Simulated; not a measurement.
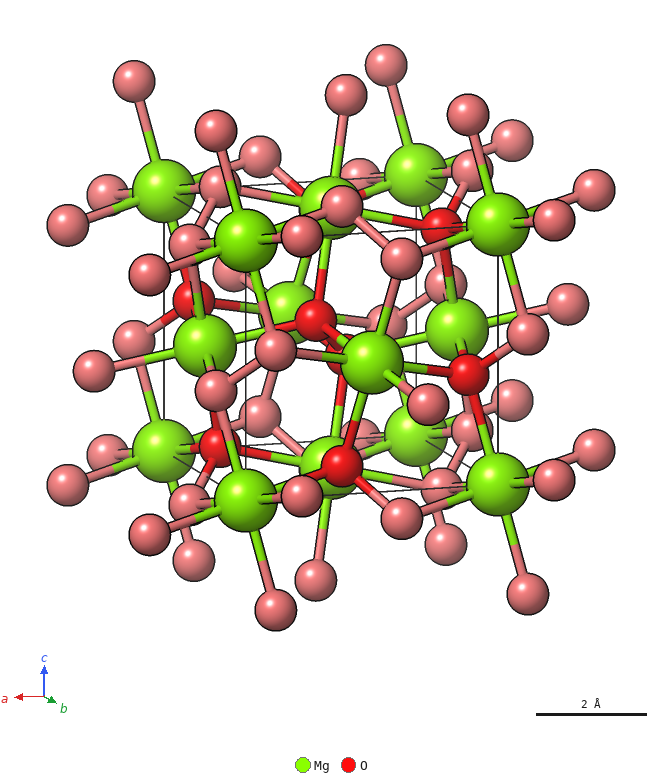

Fig. 1: The structure as given in the input (ball-and-stick view of the cell of the calculation, seen at an oblique angle; neighbours outside the cell are drawn fainter). An atom can appear more than once, as a periodic image. Near neighbours in the periodic cell (some may lie outside the picture): Mg has 6 O at 2.07 Å; O has 3 Mg at 2.07 Å and 1 O at 1.50 Å.

Single-point calculation of MgO$_{2}$

MgO$_{2}$ (12 atoms in the cell), computed with DFT LDA, scalar-relativistic, plane waves, PAW, no spin polarisation.

The structure derives from a Materials Project entry. Figures and captions count atoms from 1; the log counts them from 0 in places.

**The input**
```yaml
crystal:
  lattice:
    - [4.82861247, 0.0, 0.0]
    - [0.0, 4.82861247, 0.0]
    - [0.0, 0.0, 4.82861247]
  atoms:
    - { symbol: Mg, position: [0.0, 0.5, 0.5] }
    - { symbol: Mg, position: [0.5, 0.5, 0.0] }
    - { symbol: Mg, position: [0.5, 0.0, 0.5] }
    - { symbol: Mg, position: [0.0, 0.0, 0.0] }
    - { symbol: O, position: [0.41057556, 0.08942444, 0.91057556] }
    - { symbol: O, position: [0.08942444, 0.91057556, 0.41057556] }
    - { symbol: O, position: [0.91057556, 0.41057556, 0.08942444] }
    - { symbol: O, position: [0.58942444, 0.58942444, 0.58942444] }
    - { symbol: O, position: [0.41057556, 0.41057556, 0.41057556] }
    - { symbol: O, position: [0.08942444, 0.58942444, 0.91057556] }
    - { symbol: O, position: [0.91057556, 0.08942444, 0.58942444] }
    - { symbol: O, position: [0.58942444, 0.91057556, 0.08942444] }
basis:
  ecutwfc: 420
kpoints:
  mp_grid: { grid: [4, 4, 4] }
hamiltonian:
  xc: lda
scf:
  occupations: { method: gaussian, width: 0.1 }
output:
  forces: true
  stress: true
  eigenvalues: true
```

Hardware: 4 threads of Intel Xeon @ 2.50GHz (Skylake/Cascade Lake), 189 GiB of memory available, shared host.

Launch command:
```bash
dft run input.yaml --threads 4 --pin off --max-ram 12288MiB --backend cpu --events-out ev --progress --plain --runs-dir out
```

**Log**
```
Engine: dft, x86_64-unknown-linux-gnu
Pseudopotentials: kind: paw
Pseudopotential: Mg, paw, valence charge 10, recommended cutoff 420 eV (normal), Mg.paw
Pseudopotential: O, paw, valence charge 6, recommended cutoff 420 eV (normal), O.paw
Functional definition: SPW92
  exchange = slater_x
  correlation = pw_c
Crystal: 12 atoms, lattice volume = 112.582 Å³
Basis set: ecut = 420 eV, 2205 PW (Γ)
Bands: 56, of which v1, the nominal top of the filled ones, is band 44 counted from 1 (43 counted from 0)
Symmetry: 24 space group operations
Space group: Pa-3 (ITA 205), of the structure as read, at distance tolerance 4.8e-5 Å
k-points: 11 of 64
Non-local potential: Mg, projectors of the file, l = 0: 3, l = 1: 2, l = 2: 1
Non-local potential: O, projectors of the file, l = 0: 2, l = 1: 2, l = 2: 1
PAW form: soft (Blöchl's): semilocal exchange-correlation on the pseudo side does not see the compensation charge
PAW frozen core: Mg, regenerated for the run's functional, and the local potential with it (the file was generated under x = pbe(κ = 0.804, μ = 0.2195149727645171), c = pbe(β = 0.06672455060314922))
PAW frozen core: O, regenerated for the run's functional, and the local potential with it (the file was generated under x = pbe(κ = 0.804, μ = 0.2195149727645171), c = pbe(β = 0.06672455060314922))
PAW one-centre angular grid: Mg, 110 points (default); XC on 64 Gauss nodes
PAW one-centre angular grid: O, 110 points (default); XC on 64 Gauss nodes
Initial density: superposition of atomic densities (neutral atoms: chi_scale 0, normalization atom), corrected by the library's trained network
Initial wavefunctions: pseudopotential atomic-orbital guess
Functional: x = slater, c = lda
SCF iter   1: F=—  HF=-12049.764186 eV  |F-HF|=—  |Δ(HF+E_count)|=         —  Δρ=2.22e-2  dr2=4.46e-1  ethr=1.77e-3  ⟨swp⟩=5.9  Hψ=2576  notcnv=0  defer=6
preconditioner: auto → Resta (q_TF=auto, 2.619 Å⁻¹)  ε∞=3.9  [insulator: Δε(μ)=3.730 eV  Ē_g=15.495 eV  σ=0.100 eV  W_gap=1.00  n_scr=32 (ndim 8)  ℏωp=26.2 eV  f_vac=0.000  D(μ)=0.00/eV (n_scr^D=0)  ε∞_Penn≈3.9]
SCF iter   2: F=—  HF=-12049.627600 eV  |F-HF|=—  |Δ(HF+E_count)|=   1.37e-1  Δρ=7.59e-3  dr2=6.16e-2  ethr=5.06e-4  ⟨swp⟩=3.0  Hψ=1053  notcnv=0  defer=86
SCF iter   3: F=—  HF=-12049.609109 eV  |F-HF|=—  |Δ(HF+E_count)|=   1.85e-2  Δρ=2.00e-3  dr2=2.95e-3  ethr=7.00e-5  ⟨swp⟩=2.0  Hψ=748  notcnv=0  defer=86
SCF iter   4: F=—  HF=-12049.608519 eV  |F-HF|=—  |Δ(HF+E_count)|=   5.91e-4  Δρ=1.96e-4  dr2=1.74e-5  ethr=3.35e-6  ⟨swp⟩=2.0  Hψ=727  notcnv=0  defer=53
automatic band count: iteration 4 solves 53 bands in place of 56: the levels show a gap, and the empty bands left out lie too high to hold charge; the band table lists the bands solved (type scf.n_extra_bands for more)
SCF iter   5: F=—  HF=-12049.608520 eV  |F-HF|=—  |Δ(HF+E_count)|=   1.30e-6  Δρ=3.79e-5  dr2=8.37e-7  ethr=1.97e-8  ⟨swp⟩=2.3  Hψ=1014  notcnv=0  defer=53
SCF iter   6: F=-12049.608520 eV  HF=-12049.608520 eV  |F-HF|=7.84e-9  |Δ(HF+E_count)|=   1.59e-7  Δρ=5.03e-6  dr2=1.12e-8  ethr=1.14e-10  ⟨swp⟩=10.4  Hψ=2687  notcnv=0
SCF 1 converged in 6 iterations: F = -12049.608520 eV  dr2 = 1.12e-8
  greatest PAW one-centre occupation: 1.000 electrons in one spin orbital (limit 2), on the Mg atom at site 0 (counted from 0), in its partial waves of l = 1
```

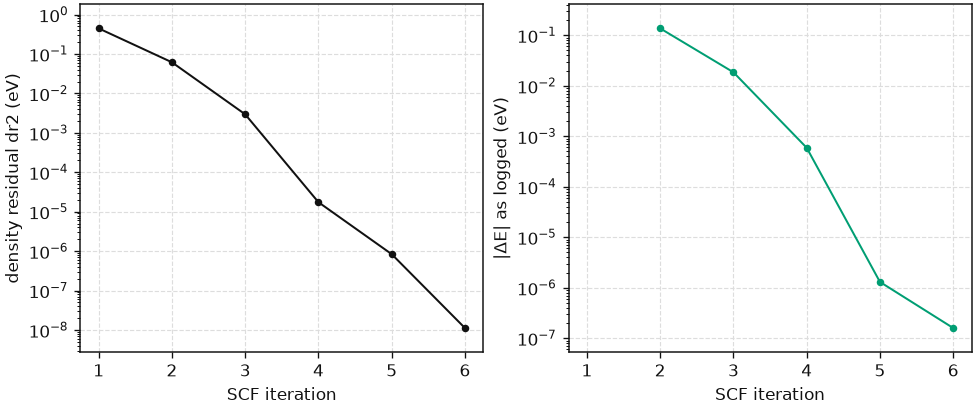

Fig. 2: Convergence of the self-consistent field: density residual dr2 and size of the energy change against the SCF iteration. The residual falls at every step.

```
SCF converged after 6 iterations
Free energy (F): -12049.608520 eV
Harris-Foulkes:  -12049.608520 eV  (|F-HF|=7.84e-9)
Internal energy: -12049.608520 eV  (E = F + TS)
E sigma→0 (E₀):  -12049.608520 eV
Fermi energy:    8.585318 eV
--- Per-component energies (eV) ---
  E_band       = -1331.734588
  E_kinetic    = 1701.109424
  E_local      = -8011.584043  (includes V_loc(G=0)·N_el)
  E_nonlocal   = 784.349093
  E_hartree    = 2746.702670
  E_xc         = -697.050709
  E_vxc        = -898.100311  (∫ρ·V_xc dr)
  E_paw        = -2256.977605  (= ΣΔE_a)
  E_vpaw       = -400.933985  (= ΣTr[D̂ρ^β])
  E_aug_tail   = 0.020140  (compensation charges beyond the density's cutoff)
  E_ewald      = -6317.554781
  E_core_change = 1.377289  (= ΣΔE_core)
  E_smearing   = -0.000000  (= −TS)
  E_closure    = -0.000000  (closes the sum)
  Σ components = -12049.608520   (vs F -12049.608520, Δ=0.00e0)
--- Forces (eV/Å), atoms counted from 1 ---
  atom   1  Mg     0.00000000    -0.00000000     0.00000000
  atom   2  Mg     0.00000000    -0.00000000     0.00000000
  atom   3  Mg     0.00000000    -0.00000000     0.00000000
  atom   4  Mg     0.00000000    -0.00000000    -0.00000000
  atom   5  O      0.32907115    -0.32907115     0.32907115
  atom   6  O     -0.32907115     0.32907115     0.32907115
  atom   7  O      0.32907115     0.32907115    -0.32907115
  atom   8  O     -0.32907115    -0.32907115    -0.32907115
  atom   9  O      0.32907115     0.32907115     0.32907115
  atom  10  O     -0.32907115    -0.32907115     0.32907115
  atom  11  O      0.32907115    -0.32907115    -0.32907115
  atom  12  O     -0.32907115     0.32907115    -0.32907115
  max |Σ_I F_I| component: 3.89e-16 eV/Å
--- Stress (GPa, compression-positive) ---
       -5.772640       0.000000       0.000000
        0.000000      -5.772640       0.000000
        0.000000       0.000000      -5.772640
  P = ⅓ Tr σ = -5.7726 GPa (-57.726 kbar)
--- Band table (eV; the first three rows and the last of 11) ---
  k-point 0: bands = ["-65.1437", "-65.1417", "-65.1417", "-65.1417", "-32.5973", "-32.5973", "-32.5973", "-32.5876", "-32.5838", "-32.5838", "-32.5838", "-32.5823", "-32.5823", "-32.5751", "-32.5751", "-32.5751", "-14.2349", "-13.3993", "-13.3993", "-13.3993", "-7.7231", "-7.7231", "-7.7231", "-7.2715", "0.6752", "1.0986", "1.0986", "1.0986", "1.4850", "1.4850", "1.4850", "2.4114", "2.4114", "3.4406", "3.4406", "3.4406", "4.6917", "4.6917", "4.6917", "6.1902", "6.1902", "6.1902", "6.6952", "6.6952", "11.1035", "11.1338", "11.1338", "11.1338", "13.0581", "17.3487", "17.3487", "17.3487", "18.1637"]
  k-point 1: bands = ["-65.1434", "-65.1420", "-65.1417", "-65.1417", "-32.5953", "-32.5953", "-32.5944", "-32.5876", "-32.5857", "-32.5842", "-32.5837", "-32.5825", "-32.5817", "-32.5786", "-32.5764", "-32.5764", "-14.1144", "-13.5228", "-13.3861", "-13.3859", "-7.7217", "-7.7189", "-7.6778", "-7.3605", "0.4273", "0.5217", "0.8685", "0.9746", "1.7479", "1.7819", "2.1434", "2.2407", "2.5696", "3.0850", "3.1323", "3.4294", "5.0316", "5.1570", "5.2004", "6.1336", "6.1586", "6.3502", "6.4779", "6.6755", "10.7055", "10.8990", "11.0481", "11.0574", "13.8867", "16.7479", "17.2324", "17.3645", "17.8427"]
  k-point 2: bands = ["-65.1427", "-65.1427", "-65.1417", "-65.1417", "-32.5907", "-32.5907", "-32.5906", "-32.5906", "-32.5867", "-32.5867", "-32.5847", "-32.5847", "-32.5795", "-32.5795", "-32.5793", "-32.5793", "-13.8202", "-13.8202", "-13.3726", "-13.3726", "-7.7171", "-7.7171", "-7.5410", "-7.5410", "0.2411", "0.2411", "0.8009", "0.8009", "1.9275", "1.9275", "2.3417", "2.3417", "2.7703", "2.7703", "3.1510", "3.1510", "5.7325", "5.7325", "5.8051", "5.8051", "5.9606", "5.9606", "6.5739", "6.5739", "10.5576", "10.5576", "10.9833", "10.9833", "15.3153", "15.3153", "17.0854", "17.0854", "18.2788"]
  k-point 10: bands = ["-65.1422", "-65.1422", "-65.1422", "-65.1422", "-32.6009", "-32.6009", "-32.6009", "-32.6009", "-32.5784", "-32.5784", "-32.5784", "-32.5784", "-32.5776", "-32.5776", "-32.5776", "-32.5776", "-13.5396", "-13.5396", "-13.5396", "-13.5396", "-7.7784", "-7.7784", "-7.7784", "-7.7784", "1.0886", "1.0886", "1.0886", "1.0886", "1.2358", "1.2358", "1.2358", "1.2358", "3.3707", "3.3707", "3.3707", "3.3707", "5.9424", "5.9424", "5.9424", "5.9424", "6.1221", "6.1221", "6.1221", "6.1221", "11.0568", "11.0568", "11.0568", "11.0568", "15.9318", "15.9318", "15.9318", "15.9318", "17.8002"]
```

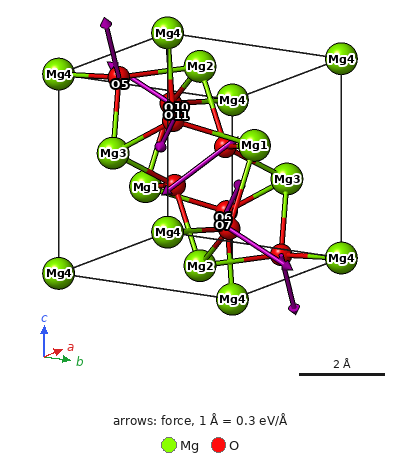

Fig. 3: Forces on the atoms as pink arrows (ball-and-stick view of the cell of the calculation, seen at an oblique angle; atoms are numbered from 1 in the order of the input). The largest act on all 8 O atoms (0.57 eV/Å). The geometry is not a stationary point of this energy.

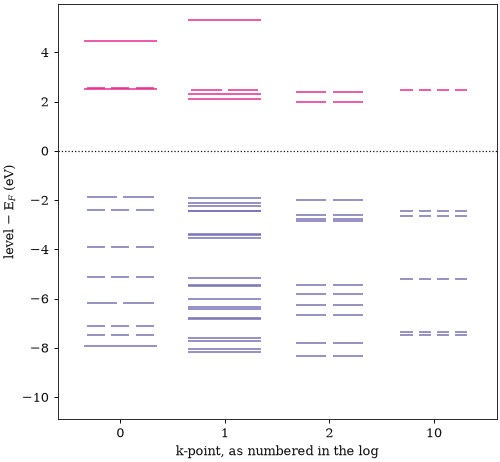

Fig. 4: Kohn–Sham levels near the Fermi level (dotted) at the few k-points that the log prints; levels within 0.02 eV of each other stand side by side. Among these points the highest filled and lowest empty levels are 3.86 eV apart; the gap on the full mesh, 3.78 eV, has an edge at a point that isn't printed.

**Summary**

| quantity | value |
| --- | --- |
| outcome | converged |
| space group (tolerance 0.01 Å) | Pa-3 (205) |
| electrons treated | 88 |
| free energy | −12049.6085 eV |
| Fermi energy | 8.585 eV |
| gap on the k-point mesh | 3.78 eV |
| pressure | −5.77 GPa |
| largest force (length of the vector) | 0.570 eV/Å |
| wall time | 2.8 s (CPU time 6.9 s) |
| peak memory | 0.45 GiB |

**Remarks**

The cell is under a tension of 5.8 GPa at this level, so it is not at its equilibrium volume.
